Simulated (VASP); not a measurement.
# How the atoms sit in TiO₂

TiO₂, tetragonal, space group I4₁/amd (No. 141); a = 3.746 Å and c = 9.461 Å. Cell and atoms were relaxed with LDA in VASP.

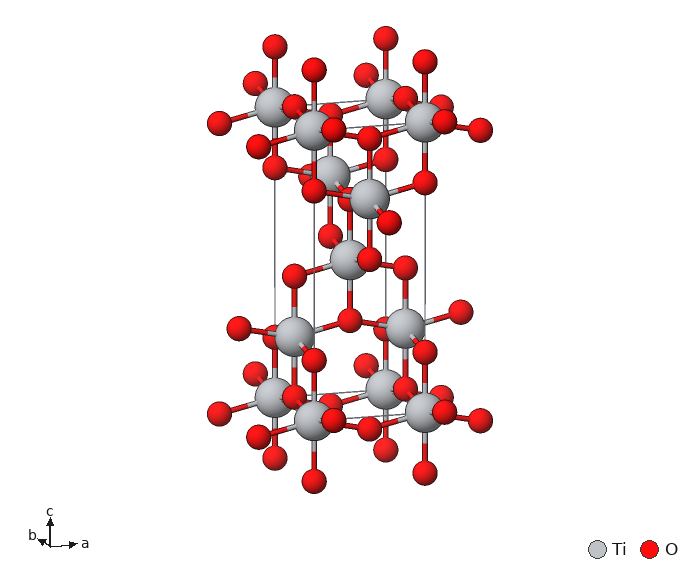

Atoms beyond the cell are drawn where they complete the neighbours of those inside.

Each Ti has six O neighbours, 1.91–1.97 Å away. Each O is bound to three Ti. Taken together, the bonds run through the whole crystal in three dimensions.

The conventional cell holds 4 formula units in 132.8 Å³, which makes a density of 4.00 g/cm³.

Measured cost: 4.8 min on 8 MPI ranks of Intel Xeon Platinum 8488C (Sapphire Rapids), shared host (VASP, cell relaxation, LDA, TiO2, 6 atoms, k-mesh 8×8×8, cutoff 560 eV).
